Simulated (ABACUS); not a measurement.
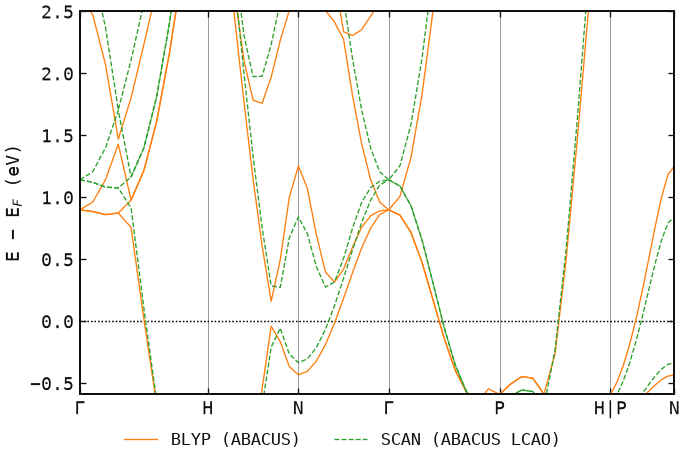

Band structures of bcc Ti, space group Im-3m, 1 atom in the primitive cell (cubic a = 3.282 Å), by two methods on the same cell. Each is counted from its own Fermi level.

> How do the methods compare?

Both give a metal. Levels within 1 eV of the Fermi level differ by 0.13 eV on average and by 0.41 eV at most (at N). Filled levels 1 to 5 eV under it lie 0.18 eV higher on average in BLYP (ABACUS) than in SCAN (ABACUS LCAO).

Settings. BLYP (ABACUS): SSSP 1.3 efficiency PBE, no spin polarisation, no spin-orbit coupling, 748 eV cutoff, Fermi-Dirac smearing of 0.05 eV (ABACUS 3.10.1). SCAN (ABACUS LCAO): SG15 ONCV 1.2 PBE, DZP LCAO (the cutoffs set its grid) basis, no spin polarisation, no spin-orbit coupling, Fermi-Dirac smearing of 0.05 eV (ABACUS 3.10.1).

The two runs differ in basis as well. The density is read from an earlier self-consistent run, whose mesh may be coarse. The potentials were made for another functional. This isn't the form of Ti at room conditions, which is hcp. SCAN (ABACUS LCAO): the atomic orbitals were generated for these runs and aren't a published set. SCAN (ABACUS LCAO): the basis of atomic orbitals isn't converged, which shifts gaps and empty levels.

Wall-clock times: SCAN band structure, 0.89 s on 4 MPI ranks of AMD EPYC 7R13 (Zen 3); BLYP band structure, 1.5 s on 4 MPI ranks of Intel Xeon 6975P-C (Granite Rapids). Launch command: `OMP_NUM_THREADS=1 mpirun -np 4 abacus > log`. The times give a sense of scale, and aren't a controlled comparison. The hosts were shared with other jobs.
